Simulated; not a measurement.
Single-point calculation, with input and output: FeCo3

- system: FeCo3 (Pm-3m, 4 atoms in the cell)
- method: DFT PBE, scalar-relativistic, plane waves, PAW, spin-polarised

The structure derives from a Materials Project entry. Figures and captions count atoms from 1; the log counts them from 0 in places.

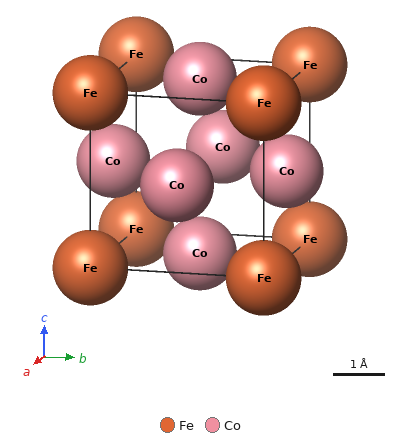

*The structure (spheres-only view of the cell of the calculation, seen slightly off an axis).*

## The input
```yaml
crystal:
  lattice:
    - [3.53570262, 0.0, 0.0]
    - [0.0, 3.53570262, 0.0]
    - [0.0, 0.0, 3.53570262]
  atoms:
    - { symbol: Fe, position: [0.0, 0.0, 0.0], spin: 4.0 }
    - { symbol: Co, position: [0.5, 0.5, 0.0], spin: 3.0 }
    - { symbol: Co, position: [0.5, 0.0, 0.5], spin: 3.0 }
    - { symbol: Co, position: [0.0, 0.5, 0.5], spin: 3.0 }
basis:
  ecutwfc: 420
kpoints:
  mp_grid: { grid: [6, 6, 6] }
hamiltonian:
  xc: pbe
scf:
  occupations: { method: gaussian, width: 0.1 }
  lower_state_search: "off"
output:
  forces: true
  stress: true
  eigenvalues: true
  populations: true
magnetization:
  spin_polarized: true
```

Machine: 2 threads of AMD EPYC (Zen 3), 189 GiB of memory available, shared host.

Run as:
```bash
dft run input.yaml --threads 2 --pin off --max-ram 5120MiB --backend cpu --events-out ev --progress --plain --runs-dir out
```

## What the program printed
```
Engine: dft, x86_64-unknown-linux-gnu
Pseudopotentials: kind: paw
Pseudopotential: Fe, paw, valence charge 16, recommended cutoff 420 eV (normal), Fe.paw
Pseudopotential: Co, paw, valence charge 17, recommended cutoff 420 eV (normal), Co.paw
Functional definition: PBE
  parameter kappa = 0.804
  parameter beta = 0.06672455060314922
  exchange = pbe_x(kappa = kappa, mu = beta*pi^2/3)
  correlation = pbe_c(beta = beta)
Crystal: 4 atoms, lattice volume = 44.201 Å³
Basis set: ecut = 420 eV, 847 PW (Γ), exchange–correlation on 48×48×48 points (8 copies of the dense FFT grid, shifted against one another)
Bands: 48, of which v1, the nominal top of the filled ones, is band 34 counted from 1 (33 counted from 0)
Symmetry: 48 space group operations
Space group: Pm-3m (ITA 221), of the structure as read, at distance tolerance 3.5e-5 Å
Magnetic group: BNS 221.92 (UNI 1594), of the structure as read, at distance tolerance 3.5e-5 Å
k-points: 20 of 216
Non-local potential: Fe, projectors of the file, l = 0: 3, l = 1: 2, l = 2: 3, l = 3: 1
Non-local potential: Co, projectors of the file, l = 0: 3, l = 1: 2, l = 2: 3, l = 3: 1
PAW form: soft (Blöchl's): semilocal exchange-correlation on the pseudo side does not see the compensation charge
PAW one-centre angular grid: Fe, 590 points (default); XC on 64 Gauss nodes
PAW one-centre angular grid: Co, 590 points (default); XC on 64 Gauss nodes
Initial density: superposition of atomic densities (chi_scale 0.1, normalization cell)
Starting moments: Σ|m| = 13 μB on 4 of 4 sites
Initial wavefunctions: pseudopotential atomic-orbital guess
Functional: x = pbe(κ = 0.804, μ = 0.2195149727645171), c = pbe(β = 0.06672455060314922)
iter 1 solved again at ethr=1.46e-3 eV; its pass at ethr=3.10e-3 eV (dr2=9.80e-1 eV) is discarded
SCF iter   1: F=—  HF=-19857.930983 eV  |F-HF|=—  |Δ(HF+E_count)|=         —  Δρ=1.28e-1 (↑1.28e-1 ↓8.96e-2)  dr2=9.82e-1  dr2_m=4.62e0  M=8.389 μB ∫|m|=8.734 μB  β_m=0.30  ethr=1.46e-3  ⟨swp⟩=1.2  Hψ=8783  notcnv=0
Mixer restart at iter 1: flushing history
preconditioner: auto → Kerker (q_TF=auto, 2.924 Å⁻¹)  [metal: Δε(μ)=0.038 eV  Ē_g=10.725 eV  σ=0.100 eV  W_gap=0.21  n_scr=18 (ndim 8)  ℏωp=33.0 eV  f_vac=0.000  D(μ)=3.64/eV (n_scr^D=32)]
spin=Collinear: Kerker preconditioning applied to the charge; magnetization (m = ρ↑ − ρ↓) channel mixes plain (no charge-response kernel on spin).
spin-set hold released at iteration 1 (the charge has settled, or the pull on large starting moments outlasts its swing): the magnetisation degrees of freedom join the quasi-Newton model from the next iteration; the mixer history was flushed
SCF iter   2: F=—  HF=-19858.311555 eV  |F-HF|=—  |Δ(HF+E_count)|=   3.81e-1  Δρ=8.53e-2 (↑8.53e-2 ↓6.61e-2)  dr2=2.32e-1  dr2_m=2.27e0  M=8.285 μB ∫|m|=8.680 μB  β_m=0.59  ethr=1.46e-3  ⟨swp⟩=2.1  Hψ=2514  notcnv=0
SCF iter   3: F=—  HF=-19859.888932 eV  |F-HF|=—  |Δ(HF+E_count)|=    1.58e0  Δρ=1.60e-1 (↑9.37e-2 ↓1.60e-1)  dr2=1.97e1  dr2_m=2.15e0  M=6.956 μB ∫|m|=7.444 μB  β_m=0.31  ethr=3.46e-4  ⟨swp⟩=3.0  Hψ=4296  notcnv=0  defer=74  recentre
SCF iter   4: F=—  HF=-19858.841709 eV  |F-HF|=—  |Δ(HF+E_count)|=    1.05e0  Δρ=2.49e-2 (↑2.49e-2 ↓2.19e-2)  dr2=2.38e-1  dr2_m=1.58e-1  M=7.856 μB ∫|m|=8.373 μB  β_m=0.36  ethr=3.46e-4  ⟨swp⟩=3.0  Hψ=4033  notcnv=0  defer=210
SCF iter   5: F=—  HF=-19858.874357 eV  |F-HF|=—  |Δ(HF+E_count)|=   3.26e-2  Δρ=4.43e-3 (↑3.98e-3 ↓4.43e-3)  dr2=8.19e-3  dr2_m=4.21e-3  M=7.593 μB ∫|m|=8.152 μB  β_m=0.58  ethr=3.46e-4  ⟨swp⟩=2.0  Hψ=2262  notcnv=0  defer=219
SCF iter   6: F=—  HF=-19858.875250 eV  |F-HF|=—  |Δ(HF+E_count)|=   8.93e-4  Δρ=5.83e-3 (↑1.08e-3 ↓5.83e-3)  dr2=1.22e-2  dr2_m=3.60e-3  M=7.600 μB ∫|m|=8.146 μB  β_m=0.79  ethr=1.22e-5  ⟨swp⟩=1.4  Hψ=1802  notcnv=0  defer=219
SCF iter   7: F=—  HF=-19858.874284 eV  |F-HF|=—  |Δ(HF+E_count)|=   9.66e-4  Δρ=1.30e-3 (↑1.30e-3 ↓5.60e-4)  dr2=4.88e-4  dr2_m=1.98e-4  M=7.617 μB ∫|m|=8.156 μB  β_m=0.90  ethr=1.22e-5  ⟨swp⟩=2.0  Hψ=2121  notcnv=0  defer=219
SCF iter   8: F=—  HF=-19858.874340 eV  |F-HF|=—  |Δ(HF+E_count)|=   5.65e-5  Δρ=4.36e-4 (↑4.36e-4 ↓4.03e-4)  dr2=2.55e-4  dr2_m=2.48e-6  M=7.611 μB ∫|m|=8.149 μB  β_m=0.95  ethr=7.29e-7  ⟨swp⟩=2.0  Hψ=2198  notcnv=0  defer=219
SCF iter   9: F=—  HF=-19858.874342 eV  |F-HF|=—  |Δ(HF+E_count)|=   1.24e-6  Δρ=2.45e-4 (↑2.45e-4 ↓1.74e-4)  dr2=5.31e-5  dr2_m=5.37e-6  M=7.608 μB ∫|m|=8.145 μB  β_m=0.78  ethr=3.80e-7  ⟨swp⟩=1.0  Hψ=1693  notcnv=0  defer=219
SCF iter  10: F=—  HF=-19858.874319 eV  |F-HF|=—  |Δ(HF+E_count)|=   2.29e-5  Δρ=1.84e-4 (↑1.03e-4 ↓1.84e-4)  dr2=3.43e-6  dr2_m=7.97e-6  M=7.608 μB ∫|m|=8.144 μB  β_m=0.89  ethr=7.92e-8  ⟨swp⟩=1.1  Hψ=1707  notcnv=0  defer=219
SCF iter  11: F=—  HF=-19858.874320 eV  |F-HF|=—  |Δ(HF+E_count)|=   1.69e-6  Δρ=6.39e-5 (↑5.23e-5 ↓6.39e-5)  dr2=5.20e-6  dr2_m=8.66e-8  M=7.610 μB ∫|m|=8.146 μB  β_m=0.94  ethr=5.12e-9  ⟨swp⟩=1.9  Hψ=2172  notcnv=0  defer=219
SCF iter  12: F=—  HF=-19858.874320 eV  |F-HF|=—  |Δ(HF+E_count)|=   1.37e-7  Δρ=1.82e-5 (↑1.82e-5 ↓1.15e-5)  dr2=1.62e-7  dr2_m=4.80e-8  M=7.609 μB ∫|m|=8.145 μB  β_m=0.97  ethr=5.12e-9  ⟨swp⟩=1.0  Hψ=1693  notcnv=0  defer=219
SCF iter  13: F=—  HF=-19858.874320 eV  |F-HF|=—  |Δ(HF+E_count)|=   1.85e-8  Δρ=1.59e-5 (↑4.02e-6 ↓1.59e-5)  dr2=1.22e-7  dr2_m=2.33e-8  M=7.609 μB ∫|m|=8.145 μB  β_m=0.94  ethr=1.49e-10  ⟨swp⟩=7.9  Hψ=7185  notcnv=0
iter 14 met the thresholds in force, and the SCF goes on: an eigenvalue changes by 0.96 meV, over its tolerance of 0.50 meV (output.eigenvalues, Limitations)
SCF iter  14: F=-19858.874320 eV  HF=-19858.874320 eV  |F-HF|=3.20e-8  |Δ(HF+E_count)|=   5.08e-9  Δρ=7.89e-6 (↑2.09e-6 ↓7.89e-6)  dr2=3.29e-8  dr2_m=5.50e-9  M=7.609 μB ∫|m|=8.145 μB  β_m=0.97  ethr=1.49e-10  ⟨swp⟩=2.9  Hψ=4342  notcnv=0
SCF iter  15: F=-19858.874320 eV  HF=-19858.874320 eV  |F-HF|=3.53e-10  |Δ(HF+E_count)|=   1.67e-9  Δρ=8.48e-7 (↑3.88e-7 ↓8.48e-7)  dr2=3.29e-10  dr2_m=3.63e-11  M=7.609 μB ∫|m|=8.145 μB  ethr=4.91e-11  ⟨swp⟩=2.0  Hψ=4475  notcnv=0
SCF 1 converged in 15 iterations: F = -19858.874320 eV  dr2 = 3.29e-10
  greatest PAW one-centre occupation: 1.002 electrons in one spin orbital (limit 2), on the Fe atom at site 0 (counted from 0), in its partial waves of l = 1
```

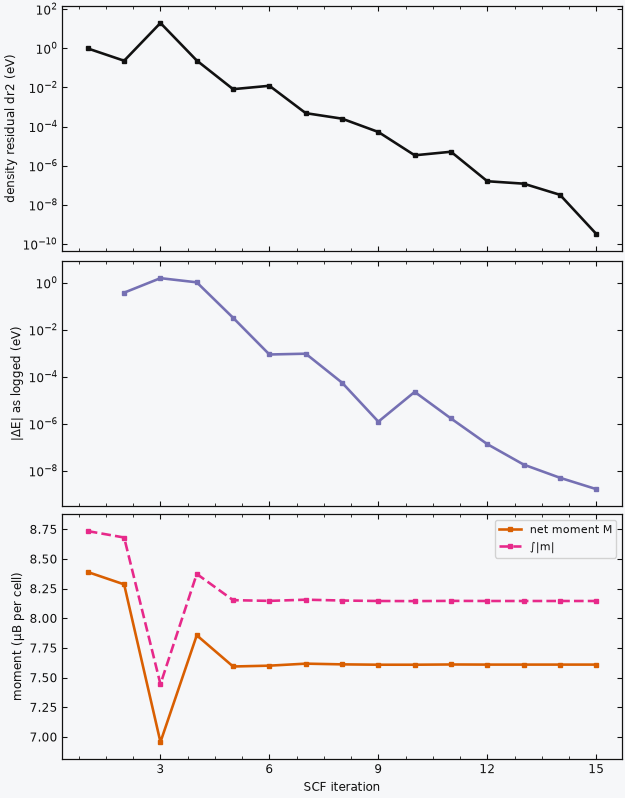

*Convergence of the self-consistent field: density residual dr2, size of the energy change and magnetic moment against the SCF iteration.*

The residual comes down, with one marked jump up, by a factor of about 80, at step 3. The net moment goes from 8.4 to 7.6 μB per cell.

```
SCF converged after 15 iterations
an eigenvalue changed by more than its tolerance at an iteration that met the thresholds in force, so the SCF went on 1 time: the last check found none over its tolerance
Magnetization: 7.6088 μB (37.3044 up, 29.6956 down)
Absolute magnetization: 8.1468 μB (∫|ρ↑−ρ↓|, with the PAW one-centre terms)
Spin contamination: 0.1237 ħ² per cell (⟨S²⟩ above its minimum at these occupations)
Per-site moments (μB) at R_I (Å): [(2.657463081278688, 1.0312992107801802), (1.726694983651709, 1.0312992107801802), (1.726694983651707, 1.0312992107801802), (1.7266949836517085, 1.0312992107801802)]
Free energy (F): -19858.874320 eV
Harris-Foulkes:  -19858.874320 eV  (|F-HF|=3.53e-10)
Internal energy: -19858.851624 eV  (E = F + TS)
E sigma→0 (E₀):  -19858.862972 eV
Entropy (-TS):   -0.022696 eV (-5.674 meV/atom)
Fermi energy:    18.573536 eV
--- Per-component energies (eV) ---
  E_band       = -951.601414
  E_kinetic    = 1710.241735
  E_local      = -10614.848633  (includes V_loc(G=0)·N_el)
  E_nonlocal   = 1582.621417
  E_hartree    = 4451.602642
  E_xc         = -594.662473
  E_vxc        = -767.028278  (∫ρ·V_xc dr)
  E_paw        = -5912.760182  (= ΣΔE_a)
  E_vpaw       = -1765.792118  (= ΣTr[D̂ρ^β])
  E_aug_tail   = 0.001042  (compensation charges beyond the density's cutoff)
  E_ewald      = -10481.047173
  E_smearing   = -0.022696  (= −TS)
  E_closure    = -0.000000  (closes the sum)
  Σ components = -19858.874320   (vs F -19858.874320, Δ=0.00e0)
--- Forces (eV/Å), atoms counted from 1 ---
  atom   1  Fe    -0.00000000    -0.00000000    -0.00000000
  atom   2  Co    -0.00000000    -0.00000000    -0.00000000
  atom   3  Co    -0.00000000    -0.00000000     0.00000000
  atom   4  Co     0.00000000     0.00000000     0.00000000
  max |Σ_I F_I| component: 1.17e-28 eV/Å
--- Stress (GPa, compression-positive) ---
        2.644370       0.000000       0.000000
       -0.000000       2.644370       0.000000
        0.000000       0.000000       2.644370
  P = ⅓ Tr σ = 2.6444 GPa (26.444 kbar)
--- Band table (eV; the first three rows and the last of 40) ---
  k-point 0 ↑: bands = ["-77.4860", "-77.4355", "-77.4355", "-69.8198", "-40.8421", "-40.8421", "-40.8421", "-40.6641", "-40.6641", "-40.6641", "-40.6269", "-40.6269", "-40.6269", "-35.8594", "-35.8594", "-35.8594", "9.6198", "13.2593", "13.2593", "13.3720", "13.9951", "13.9951", "13.9951", "15.9693", "15.9693", "15.9693", "16.9604", "16.9604", "17.7174", "17.7955", "17.7955", "18.1160", "18.1160", "18.1160", "18.3272", "18.3272", "18.3272", "21.0443", "21.0443", "21.0443", "28.0649", "28.0649", "28.1671", "33.0285", "33.0285", "33.0285", "33.3657", "33.3657"]
  k-point 1 ↑: bands = ["-77.4831", "-77.4384", "-77.4354", "-69.8198", "-40.8351", "-40.8351", "-40.8300", "-40.6664", "-40.6664", "-40.6646", "-40.6398", "-40.6312", "-40.6312", "-35.8614", "-35.8599", "-35.8599", "9.9836", "13.3481", "13.4505", "13.5409", "14.1154", "14.1370", "14.1370", "15.8234", "16.0836", "16.0836", "16.8286", "17.0112", "17.4427", "17.4427", "17.5629", "17.6235", "17.7208", "18.0296", "18.0296", "18.1163", "18.3274", "19.5237", "22.0976", "22.0976", "28.1349", "28.1863", "30.1596", "31.6365", "31.6365", "32.0820", "32.4127", "33.7728"]
  k-point 2 ↑: bands = ["-77.4753", "-77.4461", "-77.4354", "-69.8198", "-40.8194", "-40.8194", "-40.7988", "-40.6745", "-40.6745", "-40.6725", "-40.6658", "-40.6382", "-40.6382", "-35.8654", "-35.8607", "-35.8607", "11.0131", "13.3040", "13.9050", "13.9928", "14.4520", "14.5647", "14.5647", "15.4362", "16.2742", "16.2742", "16.4176", "16.4176", "16.5135", "17.1226", "17.1711", "17.1851", "17.3265", "17.5175", "17.5175", "17.5676", "18.1169", "18.3279", "24.1211", "24.1211", "28.3616", "28.3708", "29.0603", "29.0603", "30.5587", "30.9149", "34.0935", "35.3456"]
  k-point 19 ↓: bands = ["-75.3393", "-75.3393", "-75.3393", "-66.7128", "-38.8616", "-38.7403", "-38.7403", "-38.7403", "-38.5796", "-38.5796", "-38.5472", "-38.5472", "-38.5472", "-32.8296", "-32.8296", "-32.8296", "14.4117", "14.4117", "14.4117", "14.5046", "17.5760", "17.5760", "17.5760", "17.7348", "17.7348", "17.7348", "17.8895", "17.8895", "18.1784", "18.3230", "18.3230", "18.3230", "19.8487", "19.8487", "19.8487", "20.2944", "20.2944", "20.2944", "20.4342", "20.4342", "25.8999", "25.8999", "25.8999", "26.1823", "39.3943", "39.3943", "39.3943", "39.4558"]
--- Löwdin populations: 4 sites ---
  site symbol       q [e]    m [muB]
     0     Fe     15.7806     2.7076
     1     Co     16.7685     1.7192
     2     Co     16.7685     1.7192
     3     Co     16.7685     1.7192
  spilling = 0.013639 (of n_electrons = 67.000000)
```

## File populations.tsv
```
# site	symbol	l	j	q_up	q_dn
# orbitals = lowdin
# n_electrons = 67.000000
# spilling = 0.013639
0	Fe	0_3S	-	0.993239	0.993722
0	Fe	0_4S	-	0.466693	0.485502
0	Fe	1_3P	-	2.998576	2.998346
0	Fe	2_3D	-	4.785583	2.058932
1	Co	0_3S	-	0.993595	0.993785
1	Co	0_4S	-	0.459850	0.495661
1	Co	1_3P	-	2.998828	2.998509
1	Co	2_3D	-	4.791577	3.036730
2	Co	0_3S	-	0.993595	0.993785
2	Co	0_4S	-	0.459850	0.495661
2	Co	1_3P	-	2.998828	2.998509
2	Co	2_3D	-	4.791577	3.036730
3	Co	0_3S	-	0.993595	0.993785
3	Co	0_4S	-	0.459850	0.495661
3	Co	1_3P	-	2.998828	2.998509
3	Co	2_3D	-	4.791577	3.036730
```

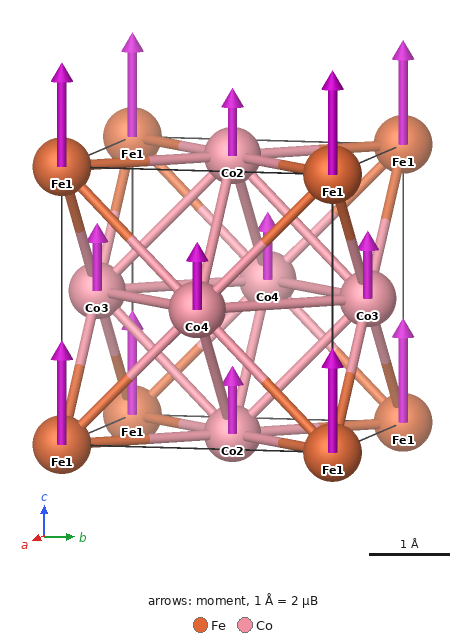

*Magnetic moments of the sites as pink arrows (ball-and-stick view of the cell of the calculation, seen slightly off an axis; atoms are numbered from 1 in the order of the input); small moments hardly show. The run is collinear, so the axis drawn is arbitrary.*

Site moments: Fe1 (2.66 μB); all 3 Co atoms (1.73 μB). They are counted near the atoms and needn't add up to the moment of the cell.

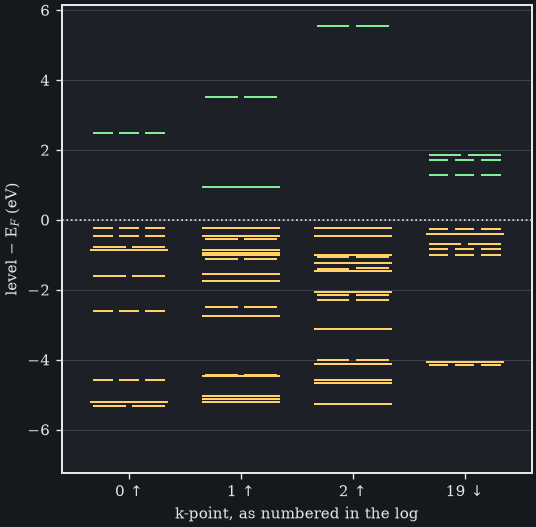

*Kohn–Sham levels near the Fermi level (dotted) at the few k-points that the log prints; levels within 0.02 eV of each other stand side by side.*

The system is metallic on the full mesh.

## Key numbers

```csv
quantity,value
outcome,converged
space group (tolerance 0.01 Å),Pm-3m (221)
electrons treated,67
free energy,−19858.8743 eV
Fermi energy,18.574 eV
gap on the k-point mesh,none (metallic)
net moment of the cell,7.61 μB
integrated absolute moment,8.15 μB
pressure,2.64 GPa
largest force (length of the vector),under 0.001 eV/Å
wall time,12 s (CPU time 18 s)
peak memory,0.39 GiB
```
